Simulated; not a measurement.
Dielectric-response calculation, with input and output: MgS

System: MgS (Fm-3m, 2 atoms in the cell).
Method: DFT, PBE, plane-wave PAW, default files, scalar-relativistic, no spin polarisation.

It belongs to a series of runs on one base structure; here: electronic dielectric tensor.

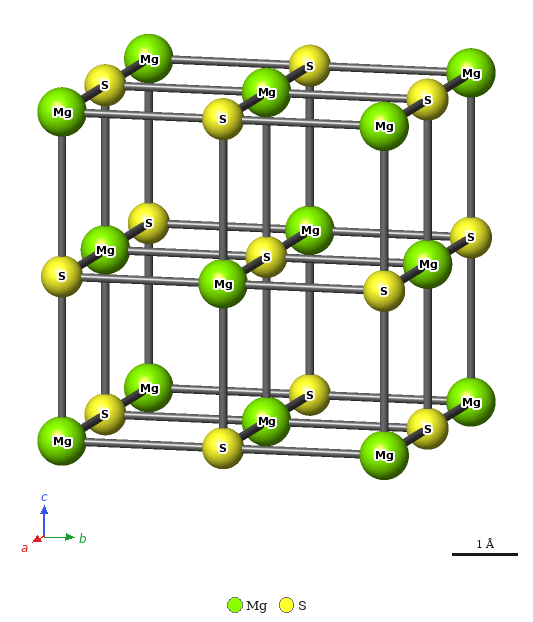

The input geometry (ball-and-stick view of the cell 4 times as large as that of the calculation, set on its symmetry axes, seen slightly off an axis). Near neighbours in the crystal (not all of them lie inside the picture): Mg has 6 S at 2.60 Å; S has 6 Mg at 2.60 Å.

**Key numbers**

| quantity | value |
| --- | --- |
| outcome | converged |
| space group (tolerance 0.01 Å) | Fm-3m (225) |
| electrons treated | 16 |
| free energy | −2828.7442 eV |
| Fermi energy | 6.391 eV |
| gap on the k-point mesh | 2.79 eV |
| largest force (length of the vector) | under 0.001 eV/Å |
| ε∞ (xx, yy, zz) | 5.33, 5.33, 5.33 |
| Born charges (mean of the diagonal) | Mg1 (2.33 e); S2 (−2.33 e) |
| hardware | 1 thread of an x86-64 CPU, shared host |
| wall time | 3.6 s |
| peak memory | 0.37 GiB |

**Remarks**

The program warns: the k-point mesh is coarse for the field response.

**Input**
```yaml
crystal:
  lattice:
    - [0.0, 2.60165, 2.60165]
    - [2.60165, 0.0, 2.60165]
    - [2.60165, 2.60165, 0.0]
  atoms:
    - { symbol: Mg, position: [0.0, 0.0, 0.0] }
    - { symbol: S, position: [0.5, 0.5, 0.5] }
kpoints:
  mp_grid: { grid: [6, 6, 6] }
scf:
  occupations: { method: fixed }
hamiltonian:
  xc: pbe
  pseudopotentials: { kind: paw }
output:
  forces: true
dielectric:
  field_mesh: kpoints
```

Launch command:
```bash
dft run input.yaml --threads 1 --pin off --max-ram 2560MiB --backend cpu --events-out ev --progress --plain --runs-dir out
```

**Log**
```
Engine: dft, x86_64-unknown-linux-gnu
Pseudopotentials: kind: paw
Pseudopotential: Mg, paw, valence charge 10, recommended cutoff 420 eV (normal), Mg.paw
Pseudopotential: S, paw, valence charge 6, recommended cutoff 420 eV (normal), S.paw
Functional definition: PBE
  parameter kappa = 0.804
  parameter beta = 0.06672455060314922
  exchange = pbe_x(kappa = kappa, mu = beta*pi^2/3)
  correlation = pbe_c(beta = beta)
Crystal: 2 atoms, lattice volume = 35.219 Å³
Basis set: ecut = 420 eV, 701 PW (Γ), exchange–correlation on 50×50×50 points (8 copies of the dense FFT grid, shifted against one another)
Bands: 12, of which v1, the nominal top of the filled ones, is band 8 counted from 1 (7 counted from 0)
Symmetry: 48 space group operations
k-points: 30 of 216 (irreducible under 8 space group operations, time reversal used)
Non-local potential: Mg, projectors of the file, l = 0: 3, l = 1: 2, l = 2: 1
Non-local potential: S, projectors of the file, l = 0: 2, l = 1: 2, l = 2: 2
PAW form: soft (Blöchl's): semilocal exchange-correlation on the pseudo side does not see the compensation charge
PAW one-centre angular grid: Mg, 110 points (default); XC on 64 Gauss nodes
PAW one-centre angular grid: S, 110 points (default); XC on 64 Gauss nodes
Initial density: superposition of atomic densities (neutral atoms: chi_scale 0, normalization atom), corrected by the library's trained network
Initial wavefunctions: pseudopotential atomic-orbital guess
Functional: x = pbe(κ = 0.804, μ = 0.2195149727645171), c = pbe(β = 0.06672455060314922)
SCF iter   1: F=—  HF=-2828.744342 eV  |F-HF|=—  |Δ(HF+E_count)|=         —  Δρ=3.79e-4  dr2=2.82e-5  ethr=1.77e-3  ⟨swp⟩=5.6  Hψ=1934  notcnv=0  defer=52
preconditioner: auto → none  [insulator: Δε(μ)=2.782 eV  Ē_g=11.749 eV  n_scr=8 (ndim 8)  ℏωp=17.7 eV  f_vac=0.000  ε∞_Penn≈3.3]
SCF iter   2: F=—  HF=-2828.744172 eV  |F-HF|=—  |Δ(HF+E_count)|=   1.69e-4  Δρ=2.90e-4  dr2=3.85e-5  ethr=1.76e-7  ⟨swp⟩=3.0  Hψ=965  notcnv=0  defer=56
SCF iter   3: F=—  HF=-2828.744188 eV  |F-HF|=—  |Δ(HF+E_count)|=   1.54e-5  Δρ=1.05e-4  dr2=2.63e-6  ethr=1.76e-7  ⟨swp⟩=2.0  Hψ=477  notcnv=0  defer=51
SCF iter   4: F=—  HF=-2828.744194 eV  |F-HF|=—  |Δ(HF+E_count)|=   6.26e-6  Δρ=5.66e-5  dr2=1.22e-6  ethr=1.65e-8  ⟨swp⟩=2.1  Hψ=605  notcnv=0  defer=2
SCF iter   5: F=—  HF=-2828.744193 eV  |F-HF|=—  |Δ(HF+E_count)|=   3.55e-7  Δρ=4.03e-5  dr2=8.90e-7  ethr=7.62e-9  ⟨swp⟩=1.0  Hψ=360  notcnv=0
SCF iter   6: F=—  HF=-2828.744193 eV  |F-HF|=—  |Δ(HF+E_count)|=   2.39e-7  Δρ=1.96e-5  dr2=2.21e-7  ethr=5.56e-9  ⟨swp⟩=1.1  Hψ=368  notcnv=0
SCF iter   7: F=—  HF=-2828.744193 eV  |F-HF|=—  |Δ(HF+E_count)|=   7.77e-8  Δρ=3.21e-6  dr2=5.77e-9  ethr=1.38e-9  ⟨swp⟩=2.0  Hψ=455  notcnv=0
SCF iter   8: F=-2828.744193 eV  HF=-2828.744193 eV  |F-HF|=1.82e-12  |Δ(HF+E_count)|=   2.00e-9  Δρ=8.54e-8  dr2=2.48e-12  ethr=1.00e-12  ⟨swp⟩=5.3  Hψ=1904  notcnv=0
SCF 1 converged in 8 iterations: F = -2828.744193 eV  dr2 = 2.48e-12
  greatest PAW one-centre occupation: 1.000 electrons in one spin orbital (limit 2), on the Mg atom at site 0 (counted from 0), in its partial waves of l = 0
```

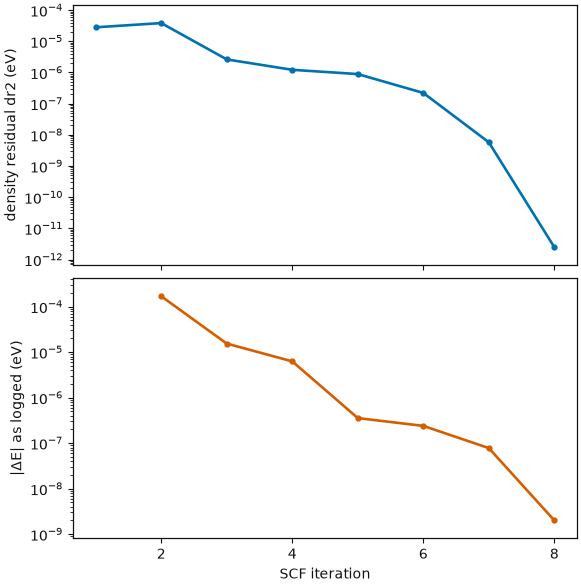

Convergence of the self-consistent field: density residual dr2 and size of the energy change against the SCF iteration. The residual falls almost steadily, with no more than small rises.

```
NSCF: frozen V_eff on 2 k-points
DFPT response loops at Γ: preconditioner auto → none (the input reference at scf.mixing.eps_inf says where Resta's filter doesn't serve); β = 0.50; Broyden in place of MSR1
WARN: field response: the 6×6×6 k-mesh looks too coarse for the field response at k = (0.0000, -0.5000, -0.5000), direct gap 4.466 eV: take ε∞, Z* and everything formed from them as unconverged in the mesh. The response there varies over an interband length of 1.75 Å as this mesh's differences read it, which a coarse mesh reads short; the mesh's real-space period, 22.1 Å, is under 14 times that, 24.5 Å: field_mesh: auto, beside no phonons.dynamical_quadrupoles, solves it inside a basis that this mesh spans and, under method: fd, where it gets none, on a denser mesh; else type a denser kpoints.mp_grid, and compare
SCF converged after 8 iterations
Free energy (F): -2828.744193 eV
Harris-Foulkes:  -2828.744193 eV  (|F-HF|=1.82e-12)
Internal energy: -2828.744193 eV  (E = F + TS)
E sigma→0 (E₀):  -2828.744193 eV
Fermi energy:    6.391336 eV
--- Per-component energies (eV) ---
  E_band       = -331.811860
  E_kinetic    = 185.308515
  E_local      = -1665.934060  (includes V_loc(G=0)·N_el)
  E_nonlocal   = 123.405882
  E_hartree    = 593.044366
  E_xc         = -127.750715
  E_vxc        = -127.043806  (∫ρ·V_xc dr)
  E_paw        = -893.078159  (= ΣΔE_a)
  E_vpaw       = -33.637124  (= ΣTr[D̂ρ^β])
  E_aug_tail   = -0.000002  (compensation charges beyond the density's cutoff)
  E_ewald      = -1043.740020
  E_smearing   = -0.000000  (= −TS)
  E_closure    = -0.000000  (closes the sum)
  Σ components = -2828.744193   (vs F -2828.744193, Δ=0.00e0)
--- Forces (eV/Å), atoms counted from 1 ---
  atom   1  Mg    -0.00000000     0.00000000     0.00000000
  atom   2  S      0.00000000    -0.00000000    -0.00000000
  max |Σ_I F_I| component: 7.92e-30 eV/Å
--- Band table (eV; the first three rows and the last of 30) ---
  k-point 0: bands = ["-68.3320", "-35.0836", "-35.0836", "-35.0836", "-6.2746", "6.3913", "6.3913", "6.3913", "10.1125", "14.3063", "14.3063", "14.3063"]
  k-point 1: bands = ["-68.3319", "-35.0852", "-35.0838", "-35.0838", "-6.0093", "4.7656", "6.2226", "6.2226", "11.2071", "14.0252", "14.5689", "14.5689"]
  k-point 2: bands = ["-68.3317", "-35.0885", "-35.0842", "-35.0842", "-5.3696", "2.5554", "5.9302", "5.9302", "11.1734", "13.7094", "13.7094", "15.7356"]
  k-point 29: bands = ["-68.3315", "-35.0886", "-35.0869", "-35.0861", "-4.5635", "2.6499", "3.8185", "4.1830", "10.8060", "12.5960", "15.5299", "16.1611"]
--- Dielectric response (ions clamped): 1 representative field direction + reference, on 30 of 216 k-points (Σ response iterations 7) ---
  k mesh reduced under 8 symmetry operations, with k and −k counted as one. Each operation leaves every solved perturbation unchanged. A smaller set is not considered because the run solves the response to a homogeneous field
  ε∞ (high-frequency dielectric tensor):
        5.328414    -0.000000     0.000000
        0.000000     5.328414    -0.000000
        0.000000     0.000000     5.328414
  Born effective charges Z* (e; rows j = field, columns β = displacement):
    site 0:
         2.33093    0.00000    0.00000
         0.00000    2.33093   -0.00000
         0.00000    0.00000    2.33093
    site 1:
        -2.33093   -0.00000   -0.00000
         0.00000   -2.33093    0.00000
         0.00000   -0.00000   -2.33093
  Z* charge neutrality: 6.897e-6 e pre-enforcement
  k-mesh period / interband length: 22.1 Å / 1.75 Å = 12.63 at k = (0.0000, -0.5000, -0.5000), direct gap 4.466 eV — UNDER 14: by this measure the k-mesh is too coarse for the response
```

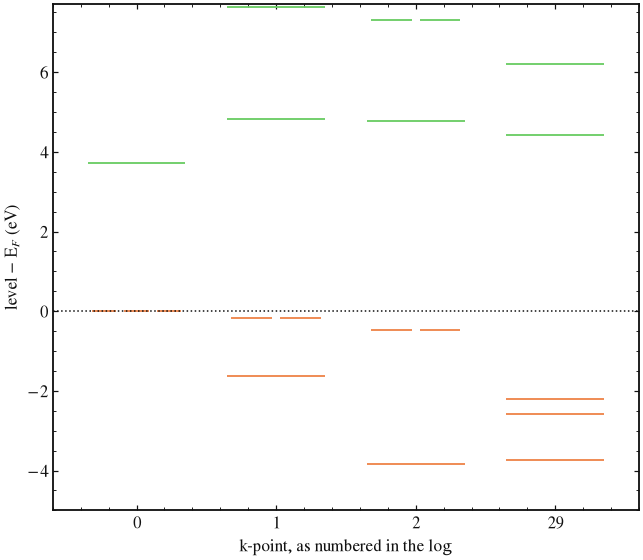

Kohn–Sham levels near the Fermi level (dotted) at the few k-points that the log prints; levels within 0.02 eV of each other stand side by side. Among these points the highest filled and lowest empty levels are 3.72 eV apart; the gap on the full mesh, 2.79 eV, has an edge at a point that isn't printed.
